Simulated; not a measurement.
## Cr_Ga in GaN (F-43m), charge +1

Wanted: the geometry of Cr_Ga at charge +1 in GaN (F-43m), and the states that it brings. We take a cell of 54 host atoms with 1 Ga taken out and 1 Cr put in.

Program: an electronic-structure code. Level of theory: plane-wave PAW DFT, r2SCAN; relaxation and single points of a defect supercell at fixed charge in a uniform background. Results are calculated unless marked as measured.

### 1. Starting point

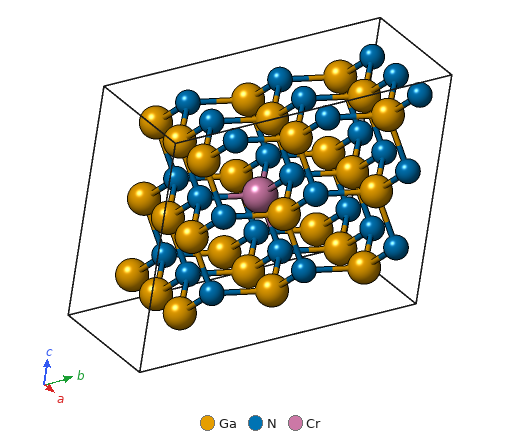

Start, viewed slightly off an axis; gallium orange, nitrogen blue, chromium pink.

The cell holds 54 atoms: 26 Ga, 27 N and 1 Cr. Cell: a = 9.542 Å, b = 9.542 Å, c = 9.542 Å, α = 60.0°, β = 60.0°, γ = 60.0°. It derives from GaN (space group F-43m). Nearest the centre at fractional (0.333, 0.667, 0.667): Cr35 at 0.00 Å, N30 at 1.95 Å, N18 at 1.95 Å, N34 at 1.95 Å, N36 at 1.95 Å, Ga33 at 3.18 Å, Ga17 at 3.18 Å, Ga29 at 3.18 Å. The cell carries charge +1.

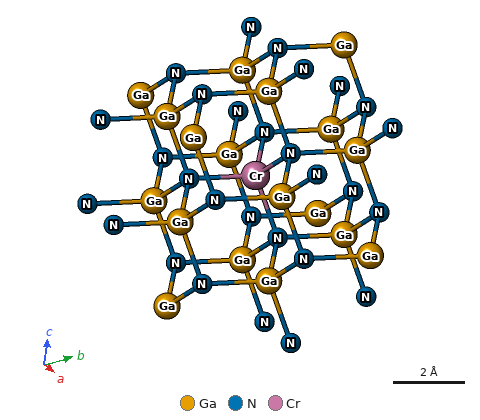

The atoms within 5 Å of the centre.

Coordinates:

```xyz
54
Lattice="0.0000 6.7473 6.7473 6.7473 0.0000 6.7473 6.7473 6.7473 0.0000" Properties=species:S:1:pos:R:3 pbc="T T T"
Ga    0.0000    0.0000    0.0000
N     1.1245    1.1245    1.1245
Ga    2.2491    2.2491    0.0000
N     3.3736    3.3736    1.1245
Ga    4.4982    4.4982    0.0000
N     5.6227    5.6227    1.1245
Ga    2.2491    0.0000    2.2491
N     3.3736    1.1245    3.3736
Ga    4.4982    2.2491    2.2491
N     5.6227    3.3736    3.3736
Ga    6.7473    4.4982    2.2491
N     7.8718    5.6227    3.3736
Ga    4.4982    0.0000    4.4982
N     5.6227    1.1245    5.6227
Ga    6.7473    2.2491    4.4982
N     7.8718    3.3736    5.6227
Ga    8.9964    4.4982    4.4982
N    10.1209    5.6227    5.6227
Ga    0.0000    2.2491    2.2491
N     1.1245    3.3736    3.3736
Ga    2.2491    4.4982    2.2491
N     3.3736    5.6227    3.3736
Ga    4.4982    6.7473    2.2491
N     5.6227    7.8718    3.3736
Ga    2.2491    2.2491    4.4982
N     3.3736    3.3736    5.6227
Ga    4.4982    4.4982    4.4982
N     5.6227    5.6227    5.6227
Ga    6.7473    6.7473    4.4982
N     7.8718    7.8718    5.6227
Ga    4.4982    2.2491    6.7473
N     5.6227    3.3736    7.8718
Ga    6.7473    4.4982    6.7473
N     7.8718    5.6227    7.8718
Cr    8.9964    6.7473    6.7473
N    10.1209    7.8718    7.8718
Ga    0.0000    4.4982    4.4982
N     1.1245    5.6227    5.6227
Ga    2.2491    6.7473    4.4982
N     3.3736    7.8718    5.6227
Ga    4.4982    8.9964    4.4982
N     5.6227   10.1209    5.6227
Ga    2.2491    4.4982    6.7473
N     3.3736    5.6227    7.8718
Ga    4.4982    6.7473    6.7473
N     5.6227    7.8718    7.8718
Ga    6.7473    8.9964    6.7473
N     7.8718   10.1209    7.8718
Ga    4.4982    4.4982    8.9964
N     5.6227    5.6227   10.1209
Ga    6.7473    6.7473    8.9964
N     7.8718    7.8718   10.1209
Ga    8.9964    8.9964    8.9964
N    10.1209   10.1209   10.1209
```

Known beforehand: the electronic dielectric constant, 6.00, and the static one, 10.56, computed on the host (DFPT, PBEsol, on the r2SCAN cell), and a cell off the functional's own equilibrium shifts the ionic part.

The cell's shortest repeat is 9.5 Å.

### 2. Relaxing the atoms, r2SCAN

Random displacements of about 0.05 Å break the site symmetry at the start, so that the relaxation can reach a distorted minimum if there is one. Forces are taken on a 2×2×2 shifted mesh. The cell holds 1 electron fewer than the neutral one, with a uniform background that keeps it neutral on the whole.

A first try with fixed occupations did not converge (179 cycles in all, 12 min). This run has a Fermi–Dirac width of 0.01 eV.

Input file qp1.relax_smeared/input.yaml:

```yaml
crystal:
  lattice:
    - [0.0, 6.74729083, 6.74729083]
    - [6.74729083, 0.0, 6.74729083]
    - [6.74729083, 6.74729083, 0.0]
  atoms:
    - { symbol: Ga, position: [0.0, 0.0, 0.0] }
    - { symbol: "N", position: [0.08333333, 0.08333333, 0.08333333] }
    - { symbol: Ga, position: [0.0, 0.0, 0.33333333] }
    - { symbol: "N", position: [0.08333333, 0.08333333, 0.41666667] }
    - { symbol: Ga, position: [0.0, 0.0, 0.66666667] }
    - { symbol: "N", position: [0.08333333, 0.08333333, 0.75] }
    - { symbol: Ga, position: [0.0, 0.33333333, 0.0] }
    - { symbol: "N", position: [0.08333333, 0.41666667, 0.08333333] }
    - { symbol: Ga, position: [0.0, 0.33333333, 0.33333333] }
    - { symbol: "N", position: [0.08333333, 0.41666667, 0.41666667] }
    - { symbol: Ga, position: [0.0, 0.33333333, 0.66666667] }
    - { symbol: "N", position: [0.08333333, 0.41666667, 0.75] }
    - { symbol: Ga, position: [0.0, 0.66666667, 0.0] }
    - { symbol: "N", position: [0.08333333, 0.75, 0.08333333] }
    - { symbol: Ga, position: [0.0, 0.66666667, 0.33333333] }
    - { symbol: "N", position: [0.08333333, 0.75, 0.41666667] }
    - { symbol: Ga, position: [0.0, 0.66666667, 0.66666667] }
    - { symbol: "N", position: [0.08333333, 0.75, 0.75] }
    - { symbol: Ga, position: [0.33333333, 0.0, 0.0] }
    - { symbol: "N", position: [0.41666667, 0.08333333, 0.08333333] }
    - { symbol: Ga, position: [0.33333333, 0.0, 0.33333333] }
    - { symbol: "N", position: [0.41666667, 0.08333333, 0.41666667] }
    - { symbol: Ga, position: [0.33333333, 0.0, 0.66666667] }
    - { symbol: "N", position: [0.41666667, 0.08333333, 0.75] }
    - { symbol: Ga, position: [0.33333333, 0.33333333, 0.0] }
    - { symbol: "N", position: [0.41666667, 0.41666667, 0.08333333] }
    - { symbol: Ga, position: [0.33333333, 0.33333333, 0.33333333] }
    - { symbol: "N", position: [0.41666667, 0.41666667, 0.41666667] }
    - { symbol: Ga, position: [0.33333333, 0.33333333, 0.66666667] }
    - { symbol: "N", position: [0.41666667, 0.41666667, 0.75] }
    - { symbol: Ga, position: [0.33333333, 0.66666667, 0.0] }
    - { symbol: "N", position: [0.41666667, 0.75, 0.08333333] }
    - { symbol: Ga, position: [0.33333333, 0.66666667, 0.33333333] }
    - { symbol: "N", position: [0.41666667, 0.75, 0.41666667] }
    - { symbol: Cr, position: [0.33333333, 0.66666667, 0.66666667] }
    - { symbol: "N", position: [0.41666667, 0.75, 0.75] }
    - { symbol: Ga, position: [0.66666667, 0.0, 0.0] }
    - { symbol: "N", position: [0.75, 0.08333333, 0.08333333] }
    - { symbol: Ga, position: [0.66666667, 0.0, 0.33333333] }
    - { symbol: "N", position: [0.75, 0.08333333, 0.41666667] }
    - { symbol: Ga, position: [0.66666667, 0.0, 0.66666667] }
    - { symbol: "N", position: [0.75, 0.08333333, 0.75] }
    - { symbol: Ga, position: [0.66666667, 0.33333333, 0.0] }
    - { symbol: "N", position: [0.75, 0.41666667, 0.08333333] }
    - { symbol: Ga, position: [0.66666667, 0.33333333, 0.33333333] }
    - { symbol: "N", position: [0.75, 0.41666667, 0.41666667] }
    - { symbol: Ga, position: [0.66666667, 0.33333333, 0.66666667] }
    - { symbol: "N", position: [0.75, 0.41666667, 0.75] }
    - { symbol: Ga, position: [0.66666667, 0.66666667, 0.0] }
    - { symbol: "N", position: [0.75, 0.75, 0.08333333] }
    - { symbol: Ga, position: [0.66666667, 0.66666667, 0.33333333] }
    - { symbol: "N", position: [0.75, 0.75, 0.41666667] }
    - { symbol: Ga, position: [0.66666667, 0.66666667, 0.66666667] }
    - { symbol: "N", position: [0.75, 0.75, 0.75] }
  host:
    repeats: [3, 3, 3]
    atoms:
      - { symbol: Ga, position: [0.0, 0.0, 0.0] }
      - { symbol: "N", position: [0.25, 0.25, 0.25] }
total_charge: 1
basis:
  ecutwfc: 500
  xc_grid: 2
hamiltonian:
  xc: r2scan
  pseudopotentials: { kind: paw, paw: { folder: soft_1 } }
kpoints:
  mp_grid: { grid: [2, 2, 2], shift: [0.5, 0.5, 0.5] }
scf:
  occupations: { method: fermi_dirac, width: 0.01 }
  max_iter: 100
output:
  forces: true
  charged_corrections:
    epsilon: 6.0
    static_epsilon: 10.56
    defect_position: [0.333333, 0.666667, 0.666667]
relax:
  f_tol: 0.02
  max_steps: 80
  random_displacement: { amplitude: 0.05, seed: 3149 }
checkpoint:
  write: "../qp1.relax_smeared.run"
  compress: false
  write_wavefunctions: true
  write_every: 100000
```

On the command line:

```sh
$ dft run input.yaml --threads 4 --pin off --max-ram 15073MiB --backend cpu --events-out ev --progress --plain --runs-dir out
```

Numbers of over 12 decimals in the logs are rounded to 6 here.

Output:

```text
[... repeated set-up lines and file paths are left out, and long positions are rounded to six places ...]
Engine: dft, aarch64-unknown-linux-gnu
Pseudopotentials: kind: paw
Pseudopotential: Ga, paw, valence charge 13, recommended cutoff 500 eV (meta_gga), soft_1/Ga.paw
Pseudopotential: N, paw, valence charge 5, recommended cutoff 500 eV (meta_gga), soft_1/N.paw
Pseudopotential: Cr, paw, valence charge 14, recommended cutoff 500 eV (meta_gga), soft_1/Cr.paw
Functional definition: r2SCAN
  parameter k0 = 0.174
  parameter k1 = 0.065
  parameter a1 = 4.9479
  exchange = r2scan_x(k0 = k0, k1 = k1, a1 = a1)
  correlation = r2scan_c
Crystal: 54 atoms, lattice volume = 614.353 Å³
Basis set: ecut = 500 eV, 15593 PW (Γ), exchange–correlation on 144×144×144 points (8 copies of the dense FFT grid, shifted against one another)
Bands: 297, of which v1, the nominal top of the filled ones, is band 243 counted from 1 (242 counted from 0)
Symmetry: 1 space group operations
k-points: 4 of 8 (time reversal used)
Non-local potential: Ga, projectors of the file, l = 0: 2, l = 1: 2, l = 2: 3, l = 3: 1
Non-local potential: N, projectors of the file, l = 0: 2, l = 1: 2, l = 2: 1
Non-local potential: Cr, projectors of the file, l = 0: 3, l = 1: 2, l = 2: 3, l = 3: 1
PAW form: soft (Blöchl's): semilocal exchange-correlation on the pseudo side does not see the compensation charge
PAW frozen core: Ga, regenerated for the run's functional (the file was generated under x = pbe(κ = 0.804, μ = 0.219515), c = pbe(β = 0.066725))
PAW frozen core: N, regenerated for the run's functional (the file was generated under x = pbe(κ = 0.804, μ = 0.219515), c = pbe(β = 0.066725))
PAW frozen core: Cr, regenerated for the run's functional (the file was generated under x = pbe(κ = 0.804, μ = 0.219515), c = pbe(β = 0.066725))
PAW one-centre angular grid: Ga, 590 points (default); XC on 160 Gauss nodes
PAW one-centre angular grid: N, 302 points (default); XC on 160 Gauss nodes
PAW one-centre angular grid: Cr, 590 points (default); XC on 160 Gauss nodes
Initial density: superposition of atomic densities (chi_scale 0.1, normalization cell, long waves kept (reshape's long-wave potential 0.09 eV rms))
Initial wavefunctions: pseudopotential atomic-orbital guess
Functional: x = r2scan, c = r2scan; τ floored in thin density (d = 2e-4 eV/Å³)
SCF iter   1: F=—  HF=-112377.655196 eV  |F-HF|=—  |Δ(HF+E_count)|=         —  Δρ=1.30e-1  dr2=9.21e1  dr2_τ=8.38e0  ethr=3.10e-3  ⟨swp⟩=6.0  Hψ=3952  notcnv=0  defer=1
preconditioner: auto → Kerker (q_TF=auto, 2.624 Å⁻¹)  [metal: Δε(μ)=0.015 eV  Ē_g=17.512 eV  σ=0.010 eV  W_gap=0.32  n_scr=168 (ndim 8)  ℏωp=32.8 eV  f_vac=0.000  D(μ)=47.23/eV (n_scr^D=536)]
SCF iter   2: F=—  HF=-112364.372749 eV  |F-HF|=—  |Δ(HF+E_count)|=    1.33e1  Δρ=1.03e-1  dr2=7.33e1  dr2_τ=2.82e0  ethr=3.10e-3  ⟨swp⟩=3.0  Hψ=2388  notcnv=0  defer=192
SCF iter   3: F=—  HF=-112371.416666 eV  |F-HF|=—  |Δ(HF+E_count)|=    7.04e0  Δρ=1.09e-1  dr2=1.10e2  dr2_τ=2.37e0  ethr=3.10e-3  ⟨swp⟩=4.8  Hψ=2910  notcnv=0  defer=189
SCF iter   4: F=—  HF=-112362.023731 eV  |F-HF|=—  |Δ(HF+E_count)|=    9.39e0  Δρ=3.12e-2  dr2=6.51e0  dr2_τ=1.79e-1  ethr=3.10e-3  ⟨swp⟩=3.0  Hψ=2374  notcnv=0  defer=194
SCF iter   5: F=—  HF=-112361.961848 eV  |F-HF|=—  |Δ(HF+E_count)|=   6.19e-2  Δρ=2.91e-2  dr2=5.01e0  dr2_τ=2.29e-1  ethr=1.34e-3  ⟨swp⟩=3.0  Hψ=2380  notcnv=0  defer=190
SCF iter   6: F=—  HF=-112361.689189 eV  |F-HF|=—  |Δ(HF+E_count)|=   2.73e-1  Δρ=1.79e-2  dr2=1.80e0  dr2_τ=5.05e-2  ethr=1.03e-3  ⟨swp⟩=2.0  Hψ=1392  notcnv=0  defer=190
SCF iter   7: F=—  HF=-112361.559417 eV  |F-HF|=—  |Δ(HF+E_count)|=   1.30e-1  Δρ=9.57e-3  dr2=3.13e-1  dr2_τ=1.87e-2  ethr=3.70e-4  ⟨swp⟩=2.8  Hψ=2084  notcnv=0  defer=190
SCF iter   8: F=—  HF=-112361.547310 eV  |F-HF|=—  |Δ(HF+E_count)|=   1.21e-2  Δρ=3.79e-3  dr2=3.71e-2  dr2_τ=3.03e-3  ethr=6.43e-5  ⟨swp⟩=3.0  Hψ=2281  notcnv=0  defer=190
SCF iter   9: F=—  HF=-112361.548905 eV  |F-HF|=—  |Δ(HF+E_count)|=   1.59e-3  Δρ=3.71e-3  dr2=2.90e-2  dr2_τ=2.68e-3  ethr=7.63e-6  ⟨swp⟩=2.8  Hψ=2091  notcnv=0  defer=190
SCF iter  10: F=—  HF=-112361.548174 eV  |F-HF|=—  |Δ(HF+E_count)|=   7.30e-4  Δρ=3.21e-3  dr2=2.05e-2  dr2_τ=1.62e-3  ethr=5.96e-6  ⟨swp⟩=2.0  Hψ=1018  notcnv=0  defer=190
SCF iter  11: F=—  HF=-112361.547304 eV  |F-HF|=—  |Δ(HF+E_count)|=   8.71e-4  Δρ=1.15e-3  dr2=2.70e-3  dr2_τ=3.07e-4  ethr=4.22e-6  ⟨swp⟩=2.0  Hψ=1010  notcnv=0  defer=190
SCF iter  12: F=—  HF=-112361.547263 eV  |F-HF|=—  |Δ(HF+E_count)|=   4.03e-5  Δρ=1.61e-4  dr2=1.12e-4  dr2_τ=2.78e-5  ethr=5.55e-7  ⟨swp⟩=2.0  Hψ=1986  notcnv=0  defer=190
SCF iter  13: F=—  HF=-112361.547342 eV  |F-HF|=—  |Δ(HF+E_count)|=   7.83e-5  Δρ=6.24e-4  dr2=7.62e-4  dr2_τ=5.60e-5  ethr=2.30e-8  ⟨swp⟩=2.0  Hψ=1972  notcnv=0  defer=190
SCF iter  14: F=—  HF=-112361.547312 eV  |F-HF|=—  |Δ(HF+E_count)|=   2.93e-5  Δρ=2.87e-4  dr2=1.61e-4  dr2_τ=9.28e-6  ethr=2.30e-8  ⟨swp⟩=2.0  Hψ=1971  notcnv=0  defer=190
SCF iter  15: F=—  HF=-112361.547308 eV  |F-HF|=—  |Δ(HF+E_count)|=   4.79e-6  Δρ=1.12e-4  dr2=2.40e-5  dr2_τ=3.12e-6  ethr=2.30e-8  ⟨swp⟩=2.0  Hψ=1723  notcnv=0  defer=190
SCF iter  16: F=—  HF=-112361.547308 eV  |F-HF|=—  |Δ(HF+E_count)|=   6.37e-7  Δρ=1.18e-4  dr2=2.65e-5  dr2_τ=1.62e-6  ethr=2.06e-9  ⟨swp⟩=3.0  Hψ=3149  notcnv=0
SCF iter  17: F=-112361.547307 eV  HF=-112361.547307 eV  |F-HF|=1.87e-7  |Δ(HF+E_count)|=   1.50e-6  Δρ=8.69e-6  dr2=2.56e-7  dr2_τ=6.52e-8  ethr=2.06e-9  ⟨swp⟩=2.0  Hψ=3175  notcnv=0
SCF 1 converged in 17 iterations: F = -112361.547307 eV  dr2 = 2.56e-7
  greatest PAW one-centre occupation: 1.000 electrons in one spin orbital (limit 2), on the Cr atom at site 34 (counted from 0), in its partial waves of l = 0
relax step   1: F+E_penalty+E_count = -112361.54730655 eV  Δ(F+E_penalty+E_count) = +0.000e0 eV  max|allowed force component| = 1.904e0 eV/Å  Δτ_max = 0.0000 Å  (17 SCF iters, dr2 threshold 1.00e-5 eV, accepted)
[...]
relax step   2: F+E_penalty+E_count = -112362.77672517 eV  Δ(F+E_penalty+E_count) = -1.229e0 eV  max|allowed force component| = 1.056e0 eV/Å  Δτ_max = 0.0641 Å  (13 SCF iters, dr2 threshold 1.00e-4 eV, accepted)
relax step   3: F+E_penalty+E_count = -112363.28573271 eV  Δ(F+E_penalty+E_count) = -5.090e-1 eV  max|allowed force component| = 6.261e-2 eV/Å  Δτ_max = 0.0710 Å  (12 SCF iters, dr2 threshold 6.98e-5 eV, accepted)
[...]
relax step   4: F+E_penalty+E_count = -112363.28640264 eV  Δ(F+E_penalty+E_count) = -6.699e-4 eV  max|allowed force component| = 1.861e-2 eV/Å  Δτ_max = 0.0036 Å  (9 SCF iters, accepted)
NSCF: frozen V_eff on 4 k-points
the band table was solved once a step of the walk had ended and its energy, with any forces and stress, was formed, with the checks that follow a solve (4295 applications of the Hamiltonian). They found nothing against the state; [...]
iter 1 solved again at ethr=1.25e-11 eV; its pass at ethr=3.10e-3 eV (dr2=6.07e-8 eV) is discarded
SCF iter   1: F=—  HF=-112363.286403 eV  |F-HF|=—  |Δ(HF+E_count)|=         —  Δρ=5.36e-6  dr2=6.00e-8  dr2_τ=4.56e-9  ethr=1.25e-11  ⟨swp⟩=1.0  Hψ=3304  notcnv=0
SCF iter   2: F=—  HF=-112363.286403 eV  |F-HF|=—  |Δ(HF+E_count)|=   3.11e-8  Δρ=1.40e-5  dr2=3.84e-7  dr2_τ=3.80e-8  ethr=1.23e-11  ⟨swp⟩=3.5  Hψ=3152  notcnv=0  recentre
SCF iter   3: F=-112363.286403 eV  HF=-112363.286403 eV  |F-HF|=4.03e-9  |Δ(HF+E_count)|=   2.60e-8  Δρ=1.13e-6  dr2=4.71e-9  dr2_τ=2.12e-10  ethr=1.23e-11  ⟨swp⟩=1.0  Hψ=3175  notcnv=0
SCF 5 converged in 3 iterations: F = -112363.286403 eV  dr2 = 4.71e-9
NSCF: frozen V_eff on 4 k-points
the band table was solved once a step of the walk had ended and its energy, with any forces and stress, was formed, with the checks that follow a solve (3547 applications of the Hamiltonian). They found nothing against the state; [...]
SCF converged after 3 iterations
Free energy (F): -112363.286403 eV
Harris-Foulkes:  -112363.286403 eV  (|F-HF|=4.03e-9)
Internal energy: -112363.276807 eV  (E = F + TS)
E sigma→0 (E₀):  -112363.281605 eV
Entropy (-TS):   -0.009596 eV (-0.178 meV/atom)
Fermi energy:    11.047914 eV
--- Per-component energies (eV) ---
  E_band       = -657.133830
  E_kinetic    = 6663.051188
  E_local      = -38427.120921  (includes V_loc(G=0)·N_el)
  E_nonlocal   = -1302.719917
  E_hartree    = 24059.107478
  E_xc         = -3169.919888
  E_vxc        = -3869.264821  (∫ρ·V_xc dr)
  E_paw        = -57031.491662  (= ΣΔE_a)
  E_vpaw       = -12052.695895  (= ΣTr[D̂ρ^β])
  E_aug_tail   = 0.000756  (compensation charges beyond the density's cutoff)
  E_vtau       = 213.400350  (kinetic-family band-sum trace: ∫τ·v_τ [+ j·A + Jᵃ·Aᵃ] dr)
  E_ewald      = -43136.133566
  E_core_change = -18.050275  (= ΣΔE_core)
  E_smearing   = -0.009596  (= −TS)
  E_closure    = 0.000000  (closes the sum)
  E_deformation_potential = 18.130145  (in the stress; not in F)
  Σ components = -112363.286403   (vs F -112363.286403, Δ=0.00e0)
--- Forces (eV/Å), atoms counted from 1 ---
  atom   1  Ga     0.00002084    -0.00101257    -0.00013476
  atom   2  N     -0.00297580     0.00037150     0.00191422
  [... 14 atoms left out ...]
  atom  17  Ga     0.00927464     0.00621277     0.00463277
  atom  18  N      0.00612197    -0.00737499    -0.00903719
  [... 6 atoms left out ...]
  atom  25  Ga    -0.00469439     0.00055822    -0.00013337
  [... 3 atoms left out ...]
  atom  29  Ga     0.00301432     0.00838959     0.00173366
  atom  30  N     -0.00057988    -0.00206940    -0.00271354
  [... 2 atoms left out ...]
  atom  33  Ga     0.00453847     0.00243608     0.00858338
  atom  34  N     -0.00334030     0.00119027    -0.00213250
  atom  35  Cr     0.00423145     0.01607445     0.01866854
  atom  36  N     -0.00642485    -0.01250566    -0.01066820
  [... 10 atoms left out ...]
  atom  47  Ga    -0.00423924     0.00358752    -0.00055693
  [... 7 atoms left out ...]
  max |Σ_I F_I| component: 7.38e-3 eV/Å
--- Charged-cell corrections in eV (Makov–Payne, q = +1.000 e, ε = 10.560) ---
  F (periodic)     = -112363.286403  (uncorrected; the corrections below are reported, never added to it)
  E_corr1          = +0.231646  (monopole, q²α_M/2εL)
  F Makov-Payne    = -112363.054757  (F + E_corr1; no measured alignment; for a localised charge, not one spread in a band: unchecked)
  no potential alignment in this run, which stands beside a crystal: run the host's input off dft write-host-input, and read the two finished runs by dft place-levels (neither reads a slab, a wire or a sheet, whose cell leaves a vacuum)
--- Band table (eV) ---
  k-point 0: bands = ["-64.3500", "-34.5255", "-34.5207", "-34.5199", [... 289 left out ...] "18.6239", "18.6560", "18.8673", "18.8675"]
  k-point 1: bands = ["-64.3500", "-34.5255", "-34.5207", "-34.5199", [... 289 left out ...] "18.3763", "18.4716", "18.5973", "18.6436"]
  [... further k-points left out ...]
--- Relaxed structure (4 steps of the walk, 4 accepted, 0 SCFs on fresh bases) ---
  F+E_penalty+E_count = -112363.28640264 eV   max|allowed force component| = 1.861e-2 eV/Å
  atoms:
    - { symbol: Ga, position: [-0.001549, 0.000862, 0.001370] }
    - { symbol: N, position: [0.082197, 0.083737, 0.084264] }
    [... 14 atoms left out ...]
    - { symbol: Ga, position: [-0.000787, 0.665528, 0.666029] }
    - { symbol: N, position: [0.092758, 0.746701, 0.747217] }
    [... 6 atoms left out ...]
    - { symbol: Ga, position: [0.330787, 0.333966, 0.003494] }
    [... 3 atoms left out ...]
    - { symbol: Ga, position: [0.330759, 0.334009, 0.666060] }
    - { symbol: N, position: [0.411916, 0.427498, 0.747264] }
    [... 2 atoms left out ...]
    - { symbol: Ga, position: [0.330761, 0.665528, 0.334530] }
    - { symbol: N, position: [0.411906, 0.746725, 0.428040] }
    - { symbol: Cr, position: [0.332273, 0.667148, 0.667703] }
    - { symbol: N, position: [0.412109, 0.746864, 0.747416] }
    [... 10 atoms left out ...]
    - { symbol: Ga, position: [0.668092, 0.333993, 0.666135] }
    [... 7 atoms left out ...]
```

Elapsed: 6.7 min, on 4 threads of Arm Neoverse V1, shared host; peak memory 5.2 GiB.

(Part 1 of 2 ends here.)

[Logs are printed without paths, hosts, clocks, repeated set-up lines and the standing remarks that a program may print on its own settings, such as how far it seeks lower states.]

[Hosts, paths, dates, database ids (printed as entryN), source tags and the programs' standing remarks are cut or masked in the printed files.]

[A defect's name tells the site on which it was built; relaxed atoms can leave that site.]

[For some hosts the program warned that the k-mesh of the response run may be too coarse for force constants and the static dielectric constant; such warnings are not shown here.]
